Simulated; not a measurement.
## TaC (Fm-3m): electron–phonon couplings under several functionals

Wanted: frequencies and mean-square deformation potentials of TaC (Fm-3m) by level of theory.

Main program and level: unnamed code; DFT PBE, scalar-relativistic, plane waves, PAW, in the first sound run; inputs show where later runs differ.

In doubt: too few empty bands were carried (step 3), so the values of those runs are not to be relied on.

## Step 1: The starting structure

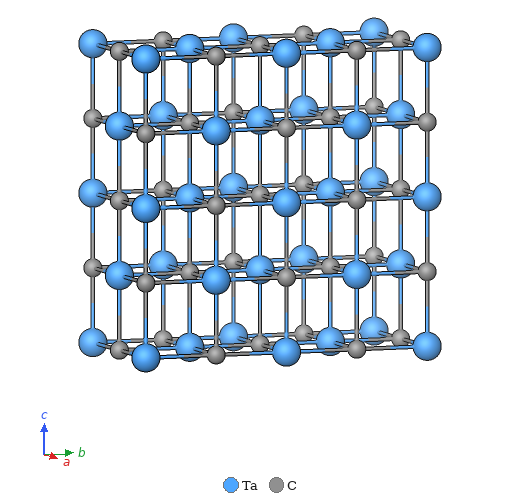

The starting structure, seen slightly off an axis (tantalum blue, carbon grey). 1×2×2 cells are drawn. This picture shows the conventional cell, with its axes. Some periodic images of atoms are drawn too.

Structure file:

```cif
data_structure
_symmetry_space_group_name_H-M 'Fm-3m'
_symmetry_Int_Tables_number 225
_cell_length_a 4.4460
_cell_length_b 4.4460
_cell_length_c 4.4460
_cell_angle_alpha 90.000
_cell_angle_beta 90.000
_cell_angle_gamma 90.000
_cell_volume 87.88
loop_
_atom_site_label
_atom_site_type_symbol
_atom_site_symmetry_multiplicity
_atom_site_Wyckoff_symbol
_atom_site_fract_x
_atom_site_fract_y
_atom_site_fract_z
_atom_site_occupancy
Ta1 Ta 4 a 0.00000 0.00000 0.00000 1
C1 C 4 b 0.50000 0.00000 0.00000 1
```

## Step 2: Relaxing cell and atoms

Lattice constant and positions set the bands and the force constants, so the cell is relaxed first.

Input file input.yaml:

```yaml
crystal:
  lattice:
    - [0.0, 2.223, 2.223]
    - [2.223, 0.0, 2.223]
    - [2.223, 2.223, 0.0]
  atoms:
    - { symbol: Ta, position: [0.0, 0.0, 0.0] }
    - { symbol: C, position: [0.5, 0.5, 0.5] }
kpoints:
  mp_grid: { grid: [12, 12, 12] }
hamiltonian:
  xc: pbe
scf:
  occupations: { method: gaussian, width: 0.1 }
output:
  forces: true
  stress: true
  eigenvalues: true
relax:
  adjacent_minimum: "off"
  f_tol: 0.005
  max_steps: 80
  cell: { stress_tol: 0.05 }
```

Launch:

```
> dft run input.yaml --threads 8 --pin off --max-ram 20480MiB --backend cpu --events-out ev --progress --plain --runs-dir out
```

Numbers of over 12 decimals in the logs are rounded to 6 here.

Log:

```text
[the first part of the log is left out]
  E_hartree    = 190.118747
  E_xc         = -267.887201
  E_vxc        = -265.463151  (∫ρ·V_xc dr)
  E_paw        = -8495.811587  (= ΣΔE_a)
  E_vpaw       = -119.825557  (= ΣTr[D̂ρ^β])
  E_aug_tail   = 0.000165  (compensation charges beyond the density's cutoff)
  E_ewald      = -1546.788904
  E_smearing   = -0.005132  (= −TS)
  E_closure    = 0.000000  (closes the sum)
  Σ components = -10184.384774   (vs F -10184.384774, Δ=0.00e0)
--- Forces (eV/Å), atoms counted from 1 ---
  atom   1  Ta    -0.00000000     0.00000000    -0.00000000
  atom   2  C      0.00000000    -0.00000000     0.00000000
  max |Σ_I F_I| component: 1.95e-29 eV/Å
--- Stress (GPa, compression-positive) ---
        0.047585      -0.000000      -0.000000
       -0.000000       0.047585      -0.000000
       -0.000000      -0.000000       0.047585
  P = ⅓ Tr σ = 0.0476 GPa (0.476 kbar)
--- Band table (eV; the first three rows and the last of 72) ---
  k-point 0: bands = ["-49.0625", "-15.3336", "-15.3336", "-15.3336", "5.0240", "18.4213", "18.4213", "18.4213", "19.2452", "19.2452", "19.2452", "20.3752", "20.3752"]
  k-point 1: bands = ["-49.0597", "-15.3818", "-15.3385", "-15.3385", "5.2142", "17.4982", "17.8995", "17.8995", "18.9062", "18.9062", "19.7575", "21.6157", "21.6157"]
  k-point 2: bands = ["-49.0517", "-15.5112", "-15.3517", "-15.3517", "5.7596", "16.0491", "16.7059", "16.7059", "19.3584", "19.3584", "20.2453", "23.4640", "23.4640"]
  k-point 71: bands = ["-49.0047", "-15.7569", "-15.7569", "-15.5809", "7.9716", "14.4936", "14.7666", "14.7666", "21.3140", "21.3140", "23.7591", "24.6002", "25.9631"]
--- Relaxed structure (4 steps of the walk, 4 accepted, 1 SCFs on fresh bases) ---
  F+E_penalty+E_count = -10184.38477400 eV   max|allowed force component| = 1.157e-29 eV/Å   (the final SCF, on the basis selected at the relaxed cell)
  cell:  # Å, volume = 22.4132 Å³
    - [0, 2.237816, 2.237816]
    - [2.237816, 0, 2.237816]
    - [2.237816, 2.237816, 0]
  atoms:
    - { symbol: Ta, position: [0, 0, 0] }
    - { symbol: C, position: [0.500000, 0.500000, 0.500000] }
```

Elapsed: 1.5 s, on 8 threads of Arm Neoverse V2, shared host; peak memory 0.31 GiB; 7.7 s of CPU time.

Relaxation path:

| step | energy less that of the first step (eV) | largest force component (eV/Å) | pressure (GPa) | volume (Å³) |
| --- | --- | --- | --- | --- |
| 1 | 0.0000 | 0.0000 | 6.79 | 21.97 |
| 2 | -0.0051 | 0.0000 | -3.55 | 22.66 |
| 3 | -0.0083 | 0.0000 | -0.11 | 22.42 |
| 4 | -0.0084 | 0.0000 | 0.00 | 22.41 |
| 5 | -0.0093 | 0.0000 | 0.05 | 22.41 |

The log counts 1 steps on a newly chosen plane-wave basis, not all of them marked here; energy and pressure can jump at such steps.

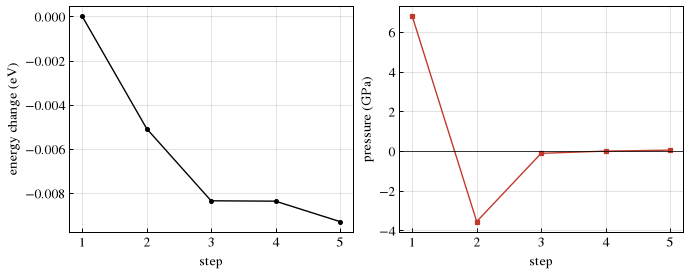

Energy and pressure along the relaxation.

| conventional cell, symmetrised | before | after | change |
| --- | --- | --- | --- |
| a (Å) | 4.446 | 4.476 | +0.7 % |
| b (Å) | 4.446 | 4.476 | +0.7 % |
| c (Å) | 4.446 | 4.476 | +0.7 % |
| volume (Å³/atom) | 10.99 | 11.21 | +2.0 % |

The relaxed structure:

```xyz
2
Lattice="0.0000 2.2378 2.2378 2.2378 0.0000 2.2378 2.2378 2.2378 0.0000" Properties=species:S:1:pos:R:3 pbc="T T T"
Ta    0.0000    0.0000    0.0000
C     2.2378    2.2378    2.2378
```

Numbers from this step:

```yaml
pressure: 0.04758 GPa
volume_per_atom: 11.21 Å³/atom
metallic_on_mesh: yes
gap_on_the_k_mesh: 0 eV
```

The largest force is now zero by symmetry and the largest stress component 0.048 GPa, small enough for phonons.

## Step 3: Couplings from displaced supercells: Gaussian smearing of 0.3 eV

Displaced supercells give the couplings at their own wavevectors under any functional, without linear response.

Input file input.yaml:

```yaml
crystal:
  lattice:
    - [0.0, 2.2378159705, 2.2378159705]
    - [2.2378159705, 0.0, 2.2378159705]
    - [2.2378159705, 2.2378159705, 0.0]
  atoms:
    - { symbol: Ta, position: [0.0, 0.0, 0.0] }
    - { symbol: C, position: [0.5, 0.5, 0.5] }
kpoints:
  mp_grid: { grid: [8, 8, 8] }
hamiltonian:
  xc: pbe
scf:
  occupations: { method: gaussian, width: 0.3 }
output:
  eigenvalues: true
phonons:
  method: fd
  supercell: [2, 2, 2]
  temperatures: { t_max: 1000, t_step: 50 }
  qpath:
    path:
      - [[0.0, 0.0, 0.0], [0.5, 0.0, 0.5], [0.625, 0.25, 0.625]]
      - [[0.375, 0.375, 0.75], [0.0, 0.0, 0.0], [0.5, 0.5, 0.5], [0.5, 0.25, 0.75], [0.5, 0.0, 0.5]]
    npoints: 10
  commensurate_couplings: { mesh: [16, 16, 16] }
```

Log:

```text
[...]
Crystal: 16 atoms, lattice volume = 179.305 Å³
Basis set: ecut = 420 eV, 3479 PW (Γ), exchange–correlation on 90×90×90 points (8 copies of the dense FFT grid, shifted against one another)
Bands: 104, of which v1, the nominal top of the filled ones, is band 68 counted from 1 (67 counted from 0)
Symmetry: 384 space group operations
k-points: 8 of 64
[...]
SCF iter   1: F=—  HF=-81475.184736 eV  |F-HF|=—  |Δ(HF+E_count)|=         —  Δρ=1.31e-7  dr2=3.40e-11  ethr=1.00e-12  ⟨swp⟩=3.0  Hψ=1993  notcnv=0
[...]
SCF iter   2: F=-81475.184736 eV  HF=-81475.184736 eV  |F-HF|=5.82e-11  |Δ(HF+E_count)|=  4.37e-11  Δρ=6.72e-8  dr2=8.94e-12  ethr=1.00e-12  ⟨swp⟩=3.0  Hψ=1713  notcnv=0
SCF 1 converged in 2 iterations: F = -81475.184736 eV  dr2 = 8.94e-12
[...]
Crystal: 2 atoms, lattice volume = 22.413 Å³
Basis set: ecut = 420 eV, 411 PW (Γ), exchange–correlation on 48×48×48 points (8 copies of the dense FFT grid, shifted against one another)
Bands: 13, of which v1, the nominal top of the filled ones, is band 9 counted from 1 (8 counted from 0)
Symmetry: 48 space group operations
k-points: 29 of 512
[...]
SCF iter   1: F=—  HF=-10184.398486 eV  |F-HF|=—  |Δ(HF+E_count)|=         —  Δρ=2.09e-3  dr2=9.12e-4  ethr=1.77e-3  ⟨swp⟩=5.4  Hψ=1909  notcnv=0
[...]
SCF iter   6: F=-10184.398092 eV  HF=-10184.398092 eV  |F-HF|=1.64e-11  |Δ(HF+E_count)|=   3.74e-9  Δρ=8.23e-7  dr2=5.00e-11  ethr=1.00e-12  ⟨swp⟩=1.2  Hψ=1142  notcnv=0
the highest band holds 5.959e-3 of 2 at k-index 0, k = (0.0000, 0.0000, 0.0000), over the threshold 1e-3 (by scf.eigensolver.empty_state_threshold) — raise scf.n_extra_bands (try 17 bands in all)
SCF 2 converged in 6 iterations: F = -10184.398092 eV  dr2 = 5.00e-11
[...]
NSCF: frozen V_eff on 145 k-points
phonons: the bands overlap, so this run is a metal and interpolates without the dipole-dipole term. If the crystal is really an insulator or semiconductor, its LO-TO splitting is missing
Symmetry: 8 space group operations
k-points: 13 of 64 (time reversal used)
iter 1 solved again at ethr=2.64e-8 eV; its pass at ethr=3.10e-3 eV (dr2=3.59e-5 eV) is discarded
[...]
SCF iter   6: F=-81475.184698 eV  HF=-81475.184698 eV  |F-HF|=0.00e0  |Δ(HF+E_count)|=  4.37e-11  Δρ=1.90e-8  dr2=4.35e-13  ethr=1.00e-12  ⟨swp⟩=5.0  Hψ=4583  notcnv=0
SCF 3 converged in 6 iterations: F = -81475.184698 eV  dr2 = 4.35e-13
[...]
SCF iter   6: F=-81475.184686 eV  HF=-81475.184686 eV  |F-HF|=0.00e0  |Δ(HF+E_count)|=  2.91e-11  Δρ=1.77e-8  dr2=7.91e-13  ethr=1.00e-12  ⟨swp⟩=5.0  Hψ=4565  notcnv=0
SCF 4 converged in 6 iterations: F = -81475.184686 eV  dr2 = 7.91e-13
[...]
SCF converged after 2 iterations
Free energy (F): -81475.184736 eV
[...]
Internal energy: -81474.947342 eV  (E = F + TS)
E sigma→0 (E₀):  -81475.066039 eV
Entropy (-TS):   -0.237394 eV (-14.837 meV/atom)
Fermi energy:    19.791973 eV
[...]
--- Band table (eV; the first three rows and the last of 8) ---
  k-point 0: bands = [... 64 lower, 18.4214, 18.4214, 18.4214, 19.2464, 19.2464, 19.2464, 20.3753, 20.3753, ... 32 higher]
  k-point 1: bands = [... 64 lower, 18.1135, 18.1135, 18.1135, 19.0748, 19.0748, 20.0192, 21.1563, 21.1563, ... 32 higher]
  k-point 2: bands = [... 64 lower, 19.2772, 19.2772, 19.2772, 19.2772, 19.2772, 19.2772, 20.1547, 20.1547, ... 32 higher]
  k-point 7: bands = [... 64 lower, 18.9888, 18.9888, 18.9888, 18.9888, 21.2035, 21.2035, 21.2035, 21.2035, ... 32 higher]
--- Phonons: 2 displaced members + reference (amplitude 0.0025 Å, Σ member SCF iterations 12) ---
  symmetry images taken by strict's conditions (phonons.symmetry_images: auto; settled by the electron–phonon couplings asked for (phonons.commensurate_couplings))
  ASR residual: 3.638e-5 → 0.000e0 eV/Å²; symmetrization residual: 1.232e-4 eV/Å²
  largest component of a force at the reference: 3.8e-27 eV/Å
  ASR residual per site (eV/Å²): 1.38e-5 3.64e-5
  Γ frequencies (cm⁻¹): 0.00 0.00 0.00 542.89 542.89 542.89
  density of states and harmonic sums: on the 24×24×24 q-mesh, interpolated from the force constants of a 2×2×2 supercell (no non-analytic term)
  largest difference from the sums on the solved wave vectors: F 6.47e-2 eV, S 9.70e-5 and C_V 3.23e-5 eV/K
  zero-point energy: 0.135008 eV/cell   skipped modes (ω ≤ 0): 3   left out of the sums: 3.62e-5 of the cell's modes: C_V's classical limit lies that fraction below 3 k_B per atom; for a crystal, a wire or a layer, F and S can be off by more, and a phonons.interpolated_qmesh denser along its periods is the remedy for the sampling
--- Electron–phonon couplings at the supercell's wavevectors ---
  state of the undisplaced supercell: not shown to be the lowest
  width 0.196 eV: 0.2392 states/eV per spin and cell of the deck; 1.4 effective pairs of levels carry the sum of the wavevector with the fewest (too few for a mean over the Fermi surface: type a denser kpoints.mp_grid, or phonons.commensurate_couplings.mesh where the run serves it)
[...]
the sum of the mean-square elements of a wavevector's modes changes by up to 3057074 % from one width to the next
  largest symmetry spillage (the part of a state that a symmetry operation carries out of the states read, times the state's relative weight): 1.6e-15; largest part of a state at the Fermi level at other wavevectors: 8.8e-15; largest part that the displaced supercells' bands leave out of one (if empty, times its weight): 2.4e-6; largest element of a rigid motion over the largest of one site's: 1.5e-14
--- Electron–phonon couplings at the supercell's wavevectors, on the mesh [16, 16, 16] ---
  state of the deck's cell: not shown to be the lowest (behind its own solve no lower one is searched for)
  the Fermi level of this mesh's own levels, counted from the SCF's: -0.0607 eV
[...]
```

Run time: 5.8 s. Hardware: 8 threads; peak memory 1.1 GiB.

In the SCF lines HF is the Harris–Foulkes energy and dr2 the Hartree energy of the density residual, in eV; the loop may stop once dr2 is under the threshold and the program's other checks hold. Hψ counts applications of the Hamiltonian.

Numbers from this step:

- zero point energy: 0.1350 eV/cell
- share of imaginary modes in the plain interpolation between solved wavevectors: 0
- highest frequency, solved or plainly interpolated: 673.9 cm⁻¹
- Debye temperature (second moment): 813 K

At the supercell's wavevectors; few wavevectors, no converged lambda. Couplings at the supercell's wavevectors:

| channel | q1 | q2 | q3 | star | mode | omega (meV) | lambda, width 0.196 eV | lambda, width 0.393 eV | <D²> (eV/Å)², width 0.196 eV | <D²> (eV/Å)², width 0.393 eV |
| --- | --- | --- | --- | --- | --- | --- | --- | --- | --- | --- |
| 1 | 0 | 0 | 0 | 1 | 4 | 67.31 | 1.34e-7 | 0.004077 | 1.84e-6 | 0.05629 |
| 1 | 0 | 0 | 0 | 1 | 5 | 67.31 | 1.34e-7 | 0.004077 | 1.84e-6 | 0.05629 |
| 1 | 0 | 0 | 0 | 1 | 6 | 67.31 | 1.34e-7 | 0.004077 | 1.84e-6 | 0.05629 |
| 1 | 0 | 0 | 0.5 | 4 | 1 | 10.28 | 0.5194 | 0.969 | 9.442 | 9.552 |
| 1 | 0 | 0 | 0.5 | 4 | 2 | 10.28 | 0.5194 | 0.969 | 9.442 | 9.552 |
| 1 | 0 | 0 | 0.5 | 4 | 3 | 17.38 | 0.7503 | 1.305 | 39 | 36.78 |
| 1 | 0 | 0 | 0.5 | 4 | 4 | 76.18 | 0.03327 | 0.05738 | 2.204 | 2.061 |
| 1 | 0 | 0 | 0.5 | 4 | 5 | 76.18 | 0.03327 | 0.05738 | 2.204 | 2.061 |
| 1 | 0 | 0 | 0.5 | 4 | 6 | 83.56 | 0.0653 | 0.1041 | 5.205 | 4.499 |
| 1 | 0 | 0.5 | 0.5 | 3 | 1 | 18.15 | 0.01822 | 0.06327 | 0.6016 | 1.716 |
| 1 | 0 | 0.5 | 0.5 | 3 | 2 | 18.15 | 0.01822 | 0.06327 | 0.6016 | 1.716 |
| 1 | 0 | 0.5 | 0.5 | 3 | 3 | 20.94 | 0.05178 | 0.05593 | 2.631 | 2.333 |
| 1 | 0 | 0.5 | 0.5 | 3 | 4 | 71.64 | 0.01163 | 0.03869 | 0.5016 | 1.371 |
| 1 | 0 | 0.5 | 0.5 | 3 | 5 | 71.64 | 0.01163 | 0.03869 | 0.5016 | 1.371 |
| 1 | 0 | 0.5 | 0.5 | 3 | 6 | 76.09 | 0.007312 | 0.03063 | 0.3518 | 1.21 |

At the supercell's wavevectors; few wavevectors, no converged lambda. The same on a denser k mesh:

| channel | q1 | q2 | q3 | star | mode | omega (meV) | lambda, width 0.196 eV | lambda, width 0.393 eV | <D²> (eV/Å)², width 0.196 eV | <D²> (eV/Å)², width 0.393 eV |
| --- | --- | --- | --- | --- | --- | --- | --- | --- | --- | --- |
| 1 | 0 | 0 | 0 | 1 | 4 | 67.31 | 4.25e-4 | 0.007135 | 0.003572 | 0.09811 |
| 1 | 0 | 0 | 0 | 1 | 5 | 67.31 | 4.25e-4 | 0.007135 | 0.003572 | 0.09811 |
| 1 | 0 | 0 | 0 | 1 | 6 | 67.31 | 4.25e-4 | 0.007135 | 0.003572 | 0.09811 |
| 1 | 0 | 0 | 0.5 | 4 | 1 | 10.28 | 0.1466 | 0.5144 | 6.861 | 8.141 |
| 1 | 0 | 0 | 0.5 | 4 | 2 | 10.28 | 0.1466 | 0.5144 | 6.861 | 8.141 |
| 1 | 0 | 0 | 0.5 | 4 | 3 | 17.38 | 0.2008 | 0.711 | 26.87 | 32.18 |
| 1 | 0 | 0 | 0.5 | 4 | 4 | 76.18 | 0.01339 | 0.03333 | 2.284 | 1.922 |
| 1 | 0 | 0 | 0.5 | 4 | 5 | 76.18 | 0.01339 | 0.03333 | 2.284 | 1.922 |
| 1 | 0 | 0 | 0.5 | 4 | 6 | 83.56 | 0.01987 | 0.0618 | 4.077 | 4.29 |
| 1 | 0 | 0.5 | 0.5 | 3 | 1 | 18.15 | 0.01585 | 0.05158 | 0.6612 | 1.551 |
| 1 | 0 | 0.5 | 0.5 | 3 | 2 | 18.15 | 0.01585 | 0.05158 | 0.6612 | 1.551 |
| 1 | 0 | 0.5 | 0.5 | 3 | 3 | 20.94 | 0.06082 | 0.04211 | 3.904 | 1.948 |
| 1 | 0 | 0.5 | 0.5 | 3 | 4 | 71.64 | 0.01403 | 0.03465 | 0.7647 | 1.361 |
| 1 | 0 | 0.5 | 0.5 | 3 | 5 | 71.64 | 0.01403 | 0.03465 | 0.7647 | 1.361 |
| 1 | 0 | 0.5 | 0.5 | 3 | 6 | 76.09 | 0.02241 | 0.04129 | 1.363 | 1.809 |

Among the solved wavevectors the lowest mode, translations apart, is 82.9 cm⁻¹, so these are real on this k mesh.

(Continued in part 2 of 2.)

[Logs are printed without paths, hosts, clocks, repeated set-up lines and the standing remarks that a program may print on its own settings, such as how far it seeks lower states.]

[Hosts, paths, dates, database ids (printed as entryN), source tags and the programs' standing remarks are cut or masked in the printed files.]
